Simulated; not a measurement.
## Run report: LaNiC$_{2}$, single-point calculation

The run: single-point calculation of LaNiC$_{2}$ (Amm2, 4 atoms in the cell). Method and program: DFT, PBEsol, PAW with the program's default frozen-core files, scalar-relativistic, spin-polarised.

The structure derives from a Materials Project entry. It belongs to a series of runs on one base structure; here: total moment held at 0.35 μB, PAW files. Figures and captions count atoms from 1; the log counts them from 0 in places.

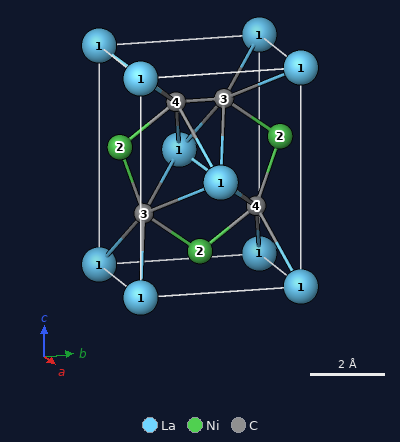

The structure as given in the input (ball-and-stick view of the cell 2 times as large as that of the calculation, set on its symmetry axes, seen slightly off an axis; atoms are numbered from 1 in the order of the input). An atom can appear more than once, as a periodic image. Near neighbours in the periodic cell (some may lie outside the picture): La has 8 C at 2.80 to 2.83 Å; Ni has 4 C at 1.97 to 2.02 Å; C has 1 C at 1.36 Å, 4 La at 2.80 to 2.83 Å and 2 Ni at 1.97 to 2.02 Å.

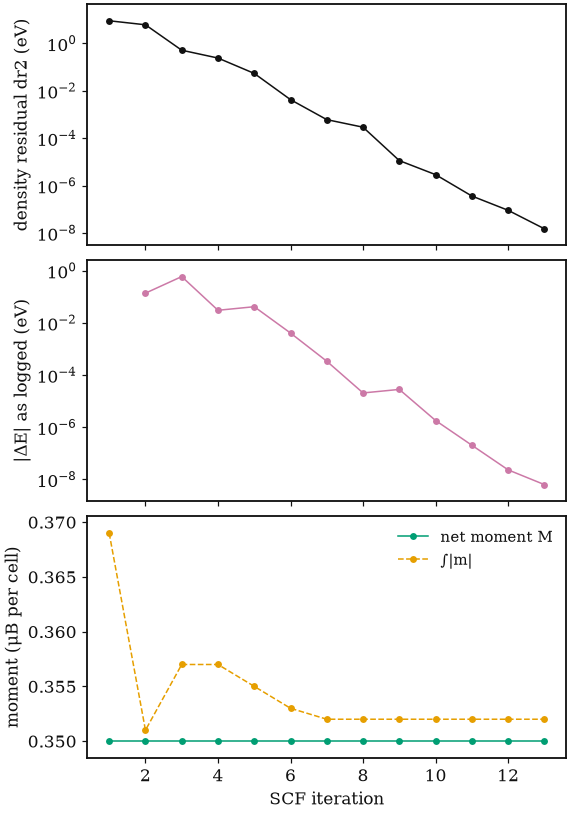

Convergence of the self-consistent field: density residual dr2, size of the energy change and magnetic moment against the SCF iteration. The residual falls at every step. The net moment stays at 0.3 μB per cell.

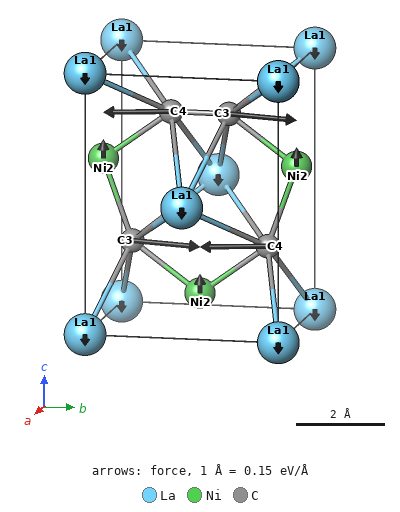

Forces on the atoms as black arrows (ball-and-stick view of the cell 2 times as large as that of the calculation, set on its symmetry axes, seen slightly off an axis; atoms are numbered from 1 in the order of the input). The largest act on C3, C4 (0.24 eV/Å). The geometry is not a stationary point of this energy.

The input and output of the run follow.

**Input**
```yaml
crystal:
  lattice:
    - [3.99680262, 0.0, 0.0]
    - [0.0, 2.26940313, 3.0597332]
    - [0.0, -2.26940313, 3.0597332]
  atoms:
    - { symbol: La, position: [0.0, 0.00053969, 0.00053969] }
    - { symbol: Ni, position: [0.5, 0.61157844, 0.61157844], spin: 0.35 }
    - { symbol: C, position: [0.5, 0.45107842, 0.15180245] }
    - { symbol: C, position: [0.5, 0.15180245, 0.45107842] }
magnetization:
  spin_polarized: true
  initial_magnetization: 0.35
  spin_locking: { lock_magnetization: hard }
kpoints:
  mp_grid: { grid: [7, 8, 8] }
scf:
  occupations: { method: fermi_dirac, width: 0.03 }
  lower_state_search: "off"
hamiltonian:
  xc: pbesol
  pseudopotentials: { kind: paw }
output:
  forces: true
  stress: true
  eigenvalues: true
```

Launch command:
```bash
dft run input.yaml --threads 2 --pin off --max-ram 6144MiB --backend cpu --events-out ev --progress --plain --runs-dir out
```

**Log**
```
Warning: output.stress: scf.convergence.dr2_threshold = 1e-7 eV (the SCF's general default) is looser than the 4e-10 eV advised for a printed stress (1e-10 eV for each atom of the cell: 4). What an SCF threshold leaves in a stress goes as its square root, and in the free energy as the threshold itself, and one threshold admits the most on a small cell: of the crystals measured, under no hybrid functional and no lock of the moments, on runs that ended without the residual-converged pass, on stresses that held no estimate of that error, the worst erred by over 100 MPa in a component at 1e-7 eV an atom and by under 5 at 1e-10. Set scf.convergence.dr2_threshold to 4e-10 eV or tighter. The threshold is an SCF's pass mark: one that does not reach it within its budget of iterations ends unconverged, or closes short of it on a stop that the run arms, and scf.convergence.dr2_threshold's page says what that costs each kind of run
Engine: dft, aarch64-unknown-linux-gnu
Pseudopotentials: kind: paw
Pseudopotential: La, paw, valence charge 11, recommended cutoff 420 eV (normal), La.paw
Pseudopotential: Ni, paw, valence charge 18, recommended cutoff 420 eV (normal), Ni.paw
Pseudopotential: C, paw, valence charge 4, recommended cutoff 420 eV (normal), C.paw
Functional definition: PBEsol
  exchange = pbesol_x
  correlation = pbesol_c
Crystal: 4 atoms, lattice volume = 55.506 Å³
Basis set: ecut = 420 eV, 1109 PW (Γ), exchange–correlation on 54×54×54 points (8 copies of the dense FFT grid, shifted against one another)
Bands: 23, of which v1, the nominal top of the filled ones, is band 19 counted from 1 (18 counted from 0)
Symmetry: 4 space group operations
Space group: Amm2 (ITA 38), of the structure as read, at distance tolerance 3.8e-5 Å
Magnetic group: BNS 38.187 (UNI 285), of the structure as read, at distance tolerance 3.8e-5 Å
k-points: 84 of 448 (time reversal used)
Non-local potential: La, projectors of the file, l = 0: 3, l = 1: 2, l = 2: 2, l = 3: 3
Non-local potential: Ni, projectors of the file, l = 0: 3, l = 1: 2, l = 2: 3, l = 3: 1
Non-local potential: C, projectors of the file, l = 0: 2, l = 1: 2, l = 2: 1
PAW form: soft (Blöchl's): semilocal exchange-correlation on the pseudo side does not see the compensation charge
PAW frozen core: La, regenerated for the run's functional, and the local potential with it (the file was generated under x = pbe(κ = 0.804, μ = 0.2195149727645171), c = pbe(β = 0.06672455060314922))
PAW frozen core: Ni, regenerated for the run's functional, and the local potential with it (the file was generated under x = pbe(κ = 0.804, μ = 0.2195149727645171), c = pbe(β = 0.06672455060314922))
PAW frozen core: C, regenerated for the run's functional, and the local potential with it (the file was generated under x = pbe(κ = 0.804, μ = 0.2195149727645171), c = pbe(β = 0.06672455060314922))
PAW one-centre angular grid: La, 590 points (default); XC on 64 Gauss nodes
PAW one-centre angular grid: Ni, 590 points (default); XC on 64 Gauss nodes
PAW one-centre angular grid: C, 110 points (default); XC on 64 Gauss nodes
Initial density: superposition of atomic densities (chi_scale 0.1, normalization cell, long waves kept (reshape's long-wave potential 0.00 eV rms))
Starting moments: Σ|m| = 0.35 μB on 1 of 4 sites
Initial wavefunctions: pseudopotential atomic-orbital guess
Functional: x = pbesol(κ = 0.804, μ = 0.12345679012345678), c = pbesol(β = 0.046)
SCF iter   1: F=—  HF=-12461.561787 eV  |F-HF|=—  |Δ(HF+E_count)|=         —  Δρ=7.86e-2 (↑7.86e-2 ↓6.83e-2)  dr2=8.98e0  dr2_m=1.89e-2  M=0.350 μB ∫|m|=0.369 μB  β_m=0.30  ethr=3.10e-3  ⟨swp⟩=4.7  Hψ=14615  notcnv=0
preconditioner: auto → Kerker (q_TF=auto, 2.550 Å⁻¹)  [metal: Δε(μ)=0.025 eV  Ē_g=8.824 eV  σ=0.030 eV  W_gap=0.20  n_scr=16 (ndim 8)  ℏωp=25.9 eV  f_vac=0.000  D(μ)=1.79/eV (n_scr^D=16)]
spin=Collinear: Kerker preconditioning applied to the charge; magnetization (m = ρ↑ − ρ↓) channel mixes plain (no charge-response kernel on spin).
SCF iter   2: F=—  HF=-12461.425166 eV  |F-HF|=—  |Δ(HF+E_count)|=   1.37e-1  Δρ=7.50e-2 (↑5.27e-2 ↓7.50e-2)  dr2=6.08e0  dr2_m=7.14e-2  M=0.350 μB ∫|m|=0.351 μB  β_m=0.24  ethr=3.10e-3  ⟨swp⟩=3.2  Hψ=10328  notcnv=0  defer=8
SCF iter   3: F=—  HF=-12460.834018 eV  |F-HF|=—  |Δ(HF+E_count)|=   5.91e-1  Δρ=2.29e-2 (↑1.80e-2 ↓2.29e-2)  dr2=5.14e-1  dr2_m=3.54e-2  M=0.350 μB ∫|m|=0.357 μB  β_m=0.23  ethr=3.10e-3  ⟨swp⟩=3.0  Hψ=8266  notcnv=0  defer=11
SCF iter   4: F=—  HF=-12460.803847 eV  |F-HF|=—  |Δ(HF+E_count)|=   3.02e-2  Δρ=1.44e-2 (↑1.20e-2 ↓1.44e-2)  dr2=2.40e-1  dr2_m=1.68e-2  M=0.350 μB ∫|m|=0.357 μB  β_m=0.47  ethr=1.39e-3  ⟨swp⟩=2.0  Hψ=4707  notcnv=0  defer=11
SCF iter   5: F=—  HF=-12460.762397 eV  |F-HF|=—  |Δ(HF+E_count)|=   4.14e-2  Δρ=5.93e-3 (↑5.93e-3 ↓4.95e-3)  dr2=5.39e-2  dr2_m=4.31e-4  M=0.350 μB ∫|m|=0.355 μB  β_m=0.74  ethr=6.47e-4  ⟨swp⟩=2.9  Hψ=6861  notcnv=0  defer=11
SCF iter   6: F=—  HF=-12460.758346 eV  |F-HF|=—  |Δ(HF+E_count)|=   4.05e-3  Δρ=1.54e-3 (↑1.06e-3 ↓1.54e-3)  dr2=4.22e-3  dr2_m=5.12e-5  M=0.350 μB ∫|m|=0.353 μB  β_m=0.87  ethr=1.46e-4  ⟨swp⟩=3.4  Hψ=6893  notcnv=0  defer=12
SCF iter   7: F=—  HF=-12460.758009 eV  |F-HF|=—  |Δ(HF+E_count)|=   3.37e-4  Δρ=5.13e-4 (↑3.63e-4 ↓5.13e-4)  dr2=6.05e-4  dr2_m=5.20e-6  M=0.350 μB ∫|m|=0.352 μB  β_m=0.93  ethr=1.14e-5  ⟨swp⟩=2.1  Hψ=5588  notcnv=0  defer=11
SCF iter   8: F=—  HF=-12460.757988 eV  |F-HF|=—  |Δ(HF+E_count)|=   2.05e-5  Δρ=3.83e-4 (↑3.21e-4 ↓3.83e-4)  dr2=2.90e-4  dr2_m=9.51e-7  M=0.350 μB ∫|m|=0.352 μB  β_m=0.97  ethr=1.63e-6  ⟨swp⟩=1.8  Hψ=5340  notcnv=0  defer=11
SCF iter   9: F=—  HF=-12460.757960 eV  |F-HF|=—  |Δ(HF+E_count)|=   2.80e-5  Δρ=6.85e-5 (↑5.67e-5 ↓6.85e-5)  dr2=1.13e-5  dr2_m=7.41e-8  M=0.350 μB ∫|m|=0.352 μB  β_m=0.98  ethr=7.83e-7  ⟨swp⟩=1.5  Hψ=4367  notcnv=0  defer=11
SCF iter  10: F=—  HF=-12460.757959 eV  |F-HF|=—  |Δ(HF+E_count)|=   1.80e-6  Δρ=4.53e-5 (↑3.89e-5 ↓4.53e-5)  dr2=2.89e-6  dr2_m=6.18e-9  M=0.350 μB ∫|m|=0.352 μB  β_m=0.99  ethr=3.05e-8  ⟨swp⟩=2.0  Hψ=5759  notcnv=0  defer=11
SCF iter  11: F=—  HF=-12460.757958 eV  |F-HF|=—  |Δ(HF+E_count)|=   2.03e-7  Δρ=1.64e-5 (↑1.64e-5 ↓1.45e-5)  dr2=3.62e-7  dr2_m=7.40e-10  M=0.350 μB ∫|m|=0.352 μB  β_m=0.81  ethr=7.81e-9  ⟨swp⟩=2.0  Hψ=4840  notcnv=0  defer=11
iter 12 did not close the SCF: its close was put off for a magnetic moment that had not settled (scf_convergence_deferred on its scf_iter line)
SCF iter  12: F=-12460.757958 eV  HF=-12460.757958 eV  |F-HF|=7.40e-8  |Δ(HF+E_count)|=   2.31e-8  Δρ=7.61e-6 (↑7.61e-6 ↓6.97e-6)  dr2=9.04e-8  dr2_m=1.30e-10  M=0.350 μB ∫|m|=0.352 μB  β_m=0.91  ethr=2.70e-10  ⟨swp⟩=5.9  Hψ=17343  notcnv=0
SCF iter  13: F=-12460.757958 eV  HF=-12460.757958 eV  |F-HF|=1.47e-8  |Δ(HF+E_count)|=   6.29e-9  Δρ=3.18e-6 (↑3.18e-6 ↓2.85e-6)  dr2=1.50e-8  dr2_m=2.10e-11  M=0.350 μB ∫|m|=0.352 μB  ethr=2.44e-10  ⟨swp⟩=2.2  Hψ=11542  notcnv=0
SCF 1 converged in 13 iterations: F = -12460.757958 eV  dr2 = 1.50e-8
  greatest PAW one-centre occupation: 1.001 electrons in one spin orbital (limit 2), on the Ni atom at site 1 (counted from 0), in its partial waves of l = 1
SCF converged after 13 iterations
Stability checked in part: among states of this total moment the steps that led to this state did not find it unstable. No probe was made; neither looks for a lower state of another moment (fixed_total_moment; see scf.lower_state_search)
Magnetization: 0.3500 μB (18.6750 up, 18.3250 down)
Absolute magnetization: 0.3523 μB (∫|ρ↑−ρ↓|, with the PAW one-centre terms)
Spin contamination: 0.0003 ħ² per cell (⟨S²⟩ above its minimum at these occupations)
Per-site moments (μB) at R_I (Å): [(0.06162425211443481, 1.1554026693572625), (0.07660468469441445, 0.8123968862961206), (0.009097040066684903, 0.5603217040177236), (0.009097040066684966, 0.5603217040177236)]
Free energy (F): -12460.757958 eV
Harris-Foulkes:  -12460.757958 eV  (|F-HF|=1.47e-8)
Internal energy: -12460.751843 eV  (E = F + TS)
E sigma→0 (E₀):  -12460.754900 eV
Entropy (-TS):   -0.006116 eV (-1.529 meV/atom)
Fermi energy:    13.619561 (↑ 13.714744, ↓ 13.524379) eV
--- Per-component energies (eV) ---
  E_band       = -349.896112
  E_kinetic    = 651.846981
  E_local      = -5274.830777  (includes V_loc(G=0)·N_el)
  E_nonlocal   = 785.727258
  E_hartree    = 2230.932327
  E_xc         = -318.962245
  E_vxc        = -376.200358  (∫ρ·V_xc dr)
  E_paw        = -7112.150569  (= ΣΔE_a)
  E_vpaw       = -598.293412  (= ΣTr[D̂ρ^β])
  E_aug_tail   = 0.000465  (compensation charges beyond the density's cutoff)
  E_ewald      = -3423.724282
  E_core_change = 0.408999  (= ΣΔE_core)
  E_smearing   = -0.006116  (= −TS)
  E_closure    = 0.000000  (closes the sum)
  Σ components = -12460.757958   (vs F -12460.757958, Δ=0.00e0)
--- Forces (eV/Å), atoms counted from 1 ---
  atom   1  La     0.00000000     0.00000000    -0.04229933
  atom   2  Ni     0.00000000     0.00000000     0.06790568
  atom   3  C     -0.00000000     0.23986072    -0.01281580
  atom   4  C      0.00000000    -0.23986072    -0.01281580
  max |Σ_I F_I| component: 2.52e-5 eV/Å
--- Stress (GPa, compression-positive) ---
       -3.514533       0.000000       0.000000
        0.000000      -2.726359       0.000000
        0.000000       0.000000      -4.533032
  P = ⅓ Tr σ = -3.5913 GPa (-35.913 kbar)
--- Band table (eV; the first three rows and the last of 168) ---
  k-point 0 ↑: bands = ["-89.9514", "-50.6064", "-50.6064", "-50.2670", "-18.8070", "-2.5624", "-2.4466", "-2.3388", "-1.5355", "5.7688", "7.4003", "8.6461", "9.7463", "10.3202", "11.0033", "11.3375", "11.8931", "12.6198", "13.8764", "14.1025", "14.5060", "15.6206", "16.0264"]
  k-point 1 ↑: bands = ["-89.9514", "-50.6065", "-50.6064", "-50.2670", "-18.7965", "-2.7131", "-2.5418", "-2.3198", "-1.3437", "5.6330", "7.4601", "8.8382", "9.5532", "10.4445", "11.0337", "11.3386", "11.6140", "12.4324", "13.8800", "14.3981", "14.5408", "15.6674", "16.0334"]
  k-point 2 ↑: bands = ["-89.9514", "-50.6066", "-50.6064", "-50.2670", "-18.7708", "-3.1520", "-2.4913", "-2.3075", "-1.0387", "5.3360", "7.6625", "9.1296", "9.1570", "10.7196", "10.9867", "11.0882", "11.3735", "12.2666", "13.8282", "14.5251", "14.9238", "15.8018", "16.0001"]
  k-point 83 ↓: bands = ["-89.8572", "-50.5300", "-50.5049", "-50.1703", "-18.5968", "-3.0410", "-2.9038", "-2.6231", "-1.2340", "5.8145", "6.6259", "8.7516", "9.3450", "10.2778", "11.0598", "11.5916", "11.6186", "12.1995", "13.5032", "15.3907", "15.8717", "15.9256", "15.9477"]
```

**Key numbers**

| quantity | value |
| --- | --- |
| outcome | converged |
| space group (tolerance 0.01 Å) | Amm2 (38) |
| electrons treated | 37 |
| free energy | −12460.7580 eV |
| Fermi energy | 13.620 eV |
| net moment of the cell | 0.35 μB |
| integrated absolute moment | 0.35 μB |
| pressure | −3.59 GPa |
| largest force (length of the vector) | 0.240 eV/Å |
| hardware | 2 threads of Arm Neoverse V2, 24 GiB of memory available, shared host |
| wall time | 19 s (CPU time 37 s) |
| peak memory | 0.5 GiB |

**Notes**

Warnings of the run: the SCF threshold is looser than advised for the printed stress.
